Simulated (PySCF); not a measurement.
# C₁₂H₉F: NMR shifts

Aim: compute the NMR shifts of C₁₂H₉F (`Fc1cccc(-c2ccccc2)c1`).

Programs: PySCF 2.14.0, with routines of our own; each step states its level. All values are computed. Atoms count from 0.

**Experimental background.**

G. Saielli, R. Bini, A. Bagno, Computational 19F NMR. 2. Organic compounds, RSC Adv. 2014, ESI (exp. from Berger-Braun-Kalinowski 1994 and Everett 1995) reports: 19F shift of F0 against CFCl3 (phase not stated) -113.2 ppm.

The results are compared with them further down.

## 1. The starting structure

22 atoms, charge 0, multiplicity 1; geometry from: GFN2-xTB.

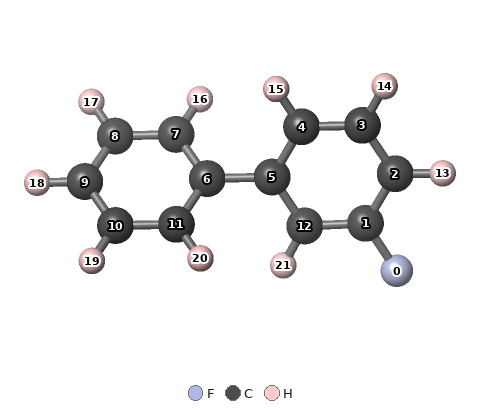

The starting geometry (fluorine light blue, carbon dark grey, hydrogen pink).

## 2. NMR shifts: GIAO KT3/pcSseg-1

The job: settings as JSON, then the geometry in Å.

```
{"job": {"kind": "nmr", "xc": "KT3", "basis": "pcSseg-1", "pop": false}, "charge": 0, "multiplicity": 1}
F      3.590174    -2.070064    -0.628897
C      2.862141    -0.975681    -0.315597
C      3.517641     0.205319    -0.018912
C      2.755631     1.318916     0.292073
C      1.374524     1.245314     0.293145
C      0.726464     0.048656    -0.001203
C     -0.743858    -0.029819     0.007953
C     -1.503053     0.881773    -0.719022
C     -2.883617     0.802506    -0.716774
C     -3.521503    -0.177687     0.025272
C     -2.773593    -1.083942     0.758585
C     -1.392505    -1.016830     0.743275
C      1.485255    -1.076465    -0.305514
H      4.595055     0.242325    -0.033802
H      3.245322     2.250496     0.534125
H      0.786392     2.115435     0.544284
H     -1.002443     1.639143    -1.304546
H     -3.462735     1.506682    -1.296898
H     -4.599779    -0.235913     0.031654
H     -3.268544    -1.845872     1.343284
H     -0.806905    -1.718032     1.319848
H      1.013690    -2.014630    -0.552840
```

Level: GIAO KT3/pcSseg-1 NMR shielding, non-relativistic, gas phase.

On the command line:

```console
> OMP_NUM_THREADS=1 python large_run.py task.json out
```

One launch serves the whole session: the jobs run in the order shown.

Output:

```text
start: PBE on a coarse grid of 18800 points
cycle   1  E = -561.5490992364  dE =  2.002e+00  |g| = 7.264e-01  |ddm| = 4.986e+00
cycle   2  E = -561.4096618857  dE =  1.394e-01  |g| = 1.069e+00  |ddm| = 1.908e+00
cycle   3  E = -561.6674350716  dE = -2.578e-01  |g| = 2.184e-01  |ddm| = 1.245e+00
cycle   4  E = -561.6798143362  dE = -1.238e-02  |g| = 7.361e-02  |ddm| = 3.023e-01
cycle   5  E = -561.6811293222  dE = -1.315e-03  |g| = 2.851e-02  |ddm| = 1.031e-01
cycle   6  E = -561.6813207381  dE = -1.914e-04  |g| = 9.715e-03  |ddm| = 4.334e-02
final grid: 177587 points
cycle   7  E = -571.3314830405  dE = -2.764e-02  |g| = 1.706e-01  |ddm| = 8.903e-01
cycle   8  E = -571.3185337779  dE =  1.295e-02  |g| = 3.279e-01  |ddm| = 4.952e-01
cycle   9  E = -571.3356394455  dE = -1.711e-02  |g| = 2.301e-02  |ddm| = 3.581e-01
cycle  10  E = -571.3357503241  dE = -1.109e-04  |g| = 1.122e-02  |ddm| = 3.550e-02
cycle  11  E = -571.3357796153  dE = -2.929e-05  |g| = 4.526e-03  |ddm| = 1.700e-02
cycle  12  E = -571.3357876339  dE = -8.019e-06  |g| = 9.490e-04  |ddm| = 6.557e-03
cycle  13  E = -571.3357857467  dE =  1.887e-06  |g| = 4.988e-04  |ddm| = 1.299e-03
cycle  14  E = -571.3357866827  dE = -9.359e-07  |g| = 1.461e-04  |ddm| = 7.508e-04
cycle  15  E = -571.3357864898  dE =  1.929e-07  |g| = 3.332e-05  |ddm| = 2.177e-04
converged SCF energy = -571.3357864898

GIAO shielding tensors (ppm)
atom      isotropic    diamagn.    paramagn.     s11        s22        s33       span
  0 F      269.946     478.245    -208.299    191.262    290.985    327.590    136.328
  1 C       23.142     256.159    -233.016    -48.161     35.182     82.406    130.566
  2 C       76.221     255.860    -179.639     -1.047     64.685    165.025    166.072
  3 C       61.642     255.188    -193.546    -34.796     50.213    169.510    204.305
  4 C       67.068     250.321    -183.253    -23.957     60.579    164.583    188.540
  5 C       44.582     259.065    -214.483    -31.993      6.695    159.042    191.035
  6 C       47.795     257.963    -210.169    -33.561     13.411    163.534    197.095
  7 C       62.568     249.629    -187.061    -31.535     55.672    163.567    195.102
  8 C       62.687     252.247    -189.560    -37.246     52.864    172.443    209.689
  9 C       63.533     251.525    -187.992    -37.348     53.900    174.047    211.395
 10 C       62.598     252.178    -189.580    -37.426     52.742    172.476    209.902
 11 C       62.530     249.595    -187.065    -31.558     55.475    163.673    195.231
 12 C       74.581     251.317    -176.736      1.657     66.818    155.268    153.612
 13 H       24.743      28.062      -3.319     21.418     25.737     27.075      5.657
 14 H       24.386      30.403      -6.017     20.965     25.401     26.792      5.827
 15 H       24.736      34.920     -10.184     20.663     23.970     29.575      8.911
 16 H       24.448      34.634     -10.186     20.322     23.319     29.702      9.380
 17 H       24.335      30.063      -5.727     20.969     24.969     27.068      6.099
 18 H       24.403      28.705      -4.302     21.222     25.305     26.681      5.459
 19 H       24.328      30.025      -5.696     20.956     24.933     27.096      6.140
 20 H       24.447      34.501     -10.054     20.257     23.303     29.783      9.526
 21 H       24.766      33.813      -9.047     20.546     23.823     29.929      9.382
```

Wall time 17 s (1 thread of Arm Neoverse V1, shared host); peak memory 0.5 GiB.

The references, computed at this level on geometries of the same kind, shield at (ppm): 1H TMS 31.76, 13C TMS 184.7, 19F CFCl3 142.4. Their shielding less the atom's gives the shift. The references are single molecules in the gas phase, so shifts against H2O, NH3, PH3, H3PO4 or CFCl3 are not on the usual liquid scales and can be off by tens of ppm. Atoms listed in one row are averaged.

```tsv
atoms	environment	σ (ppm)	δ (ppm)	measured
C1	aromatic carbon bearing fluorine	23.1	161.6	–
C5	substituted aromatic carbon	44.6	140.1	–
C6	substituted aromatic carbon	47.8	136.9	–
C3	aromatic CH	61.6	123.1	–
C7, C11	aromatic CH	62.5	122.2	–
C8, C10	aromatic CH	62.6	122.1	–
C9	aromatic CH	63.5	121.2	–
C4	aromatic CH	67.1	117.7	–
C12	aromatic CH	74.6	110.1	–
C2	aromatic CH	76.2	108.5	–
H17, H19	hydrogen on an aromatic CH	24.33	7.43	–
H14	hydrogen on an aromatic CH	24.39	7.37	–
H18	hydrogen on an aromatic CH	24.40	7.36	–
H16, H20	hydrogen on an aromatic CH	24.45	7.31	–
H15	hydrogen on an aromatic CH	24.74	7.02	–
H13	hydrogen on an aromatic CH	24.74	7.02	–
H21	hydrogen on an aromatic CH	24.77	6.99	–
F0	aryl fluorine	269.9	-127.6	-113.2
```

Measured data from: G. Saielli, R. Bini, A. Bagno, Computational 19F NMR. 2. Organic compounds, RSC Adv. 2014, ESI (exp. from Berger-Braun-Kalinowski 1994 and Everett 1995), against CFCl3.

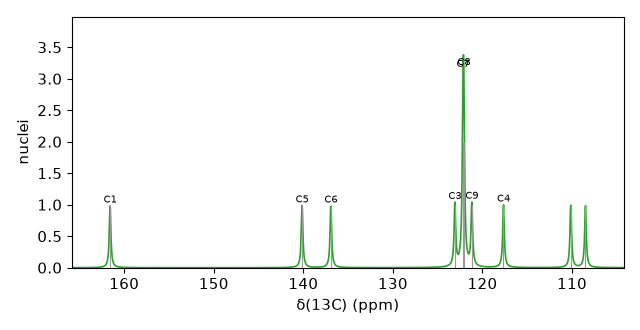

13C lines at the computed shifts, without couplings. Lines are broadened to a width of 0.21 ppm (Lorentzian).

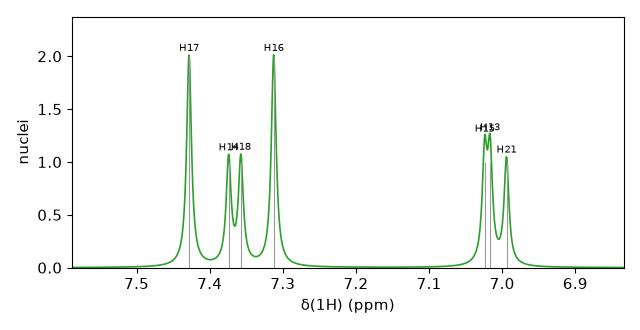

1H lines at the computed shifts, without couplings. Lines are broadened to a width of 0.01 ppm (Lorentzian).

Ring of atoms C1, C2, C3, C4, C5, C12: NICS(0) -9.9, NICS(1) -10.6, NICS(1)zz -26.2 ppm (means of both faces).

Ring of atoms C6, C7, C8, C9, C10, C11: NICS(0) -8.5, NICS(1) -10.7, NICS(1)zz -27.5 ppm (means of both faces).

## 3. Summary of results

```
                                                              quantity                                                                     value
13C shifts against TMS (KT3/pcSseg-1, means over atoms taken as alike)  161.6, 140.1, 136.9, 123.1, 122.2, 122.1, 121.2, 117.7, 110.1, 108.5 ppm
 1H shifts against TMS (KT3/pcSseg-1, means over atoms taken as alike)                              7.43, 7.37, 7.36, 7.31, 7.02, 7.02, 6.99 ppm
                               19F shifts against CFCl3 (KT3/pcSseg-1)                                                                -127.6 ppm
                              measured, and computed on the same scale                                                   F0 δ -113.2, -127.6 ppm
```

In words: The one measured 19F shift is missed by -14.4 ppm (computed less measured, unscaled). Vibration, temperature and solvent are missing from the calculation, and it holds one conformer, so part of the miss against the measured shifts is not the functional's. NICS(1)zz of -26 ppm above the planar ring from C1 marks a diatropic (aromatic) ring current. NICS(1)zz of -27 ppm above the planar ring from C6 marks a diatropic (aromatic) ring current.
